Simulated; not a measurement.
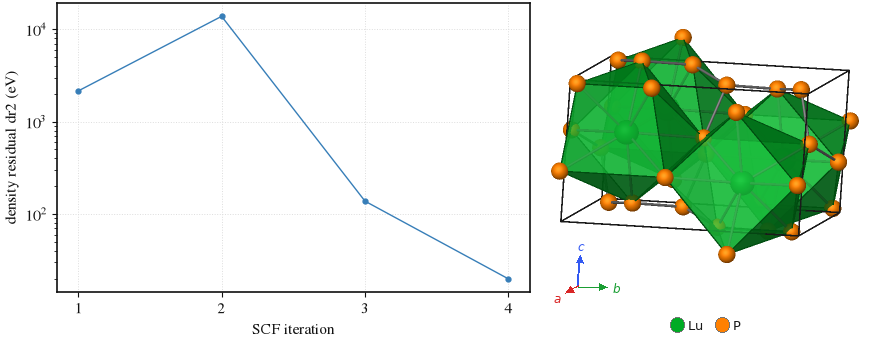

Beside the plot: the structure in its conventional cell.

The plot shows the SCF iterations of a calculation: density residual dr2.

LuP₅ (12 atoms in the cell), run with an electronic-structure code.

```
crystal:
  lattice:
    - [4.9101213303, 0.0, 0.0002383291]
    - [0.0, 9.2927923809, 0.0]
    - [-1.1448313155, 0.0, 5.1671839769]
  atoms:
    - { symbol: Lu, position: [0.9996857263, 0.75, 0.3468804565] }
    - { symbol: Lu, position: [0.0003142737, 0.25, 0.6531195435] }
    - { symbol: P, position: [0.2722915468, 0.75, 0.8893603585] }
    - { symbol: P, position: [0.7277084532, 0.25, 0.1106396415] }
    - { symbol: P, position: [0.6159732039, 0.593402562, 0.9567022251] }
    - { symbol: P, position: [0.3840267961, 0.093402562, 0.0432977749] }
    - { symbol: P, position: [0.3840267961, 0.406597438, 0.0432977749] }
    - { symbol: P, position: [0.6159732039, 0.906597438, 0.9567022251] }
    - { symbol: P, position: [0.7162717135, 0.5281046119, 0.5956079845] }
    - { symbol: P, position: [0.2837282865, 0.0281046119, 0.4043920155] }
    - { symbol: P, position: [0.2837282865, 0.4718953881, 0.4043920155] }
    - { symbol: P, position: [0.7162717135, 0.9718953881, 0.5956079845] }
basis:
  ecutwfc: 500
  ecutrho_ratio: 4
kpoints:
  mp_grid: { grid: [6, 4, 6] }
hamiltonian:
  xc: r2scan
  pseudopotentials: { kind: nc, accuracy: standard }
scf:
  occupations: { method: gaussian, width: 0.05 }
  algorithm: direct_min
  lower_state_search: "off"
output:
  forces: true
  stress: true
```

Launched with:
```bash
dft run input.yaml --threads 4 --pin off --max-ram 8192MiB --backend cpu --events-out ev --progress --plain --runs-dir out
```

> Was self-consistency reached?

It did not finish: the time limit cut it off after 4 iterations. The residual is still falling at the last step (down to 20).

> Read the residual at the first and at the last step drawn.

It starts near 2.2 × 10³ and ends near 20 eV.

Timing: the run behind this (12 atoms in its input) was stopped at its time limit after 66 s of wall time on 4 threads of AMD EPYC 9R45 (Zen 5), with a peak memory of 2.9 GiB. The host was shared, so the time is rough. The program was a development build.
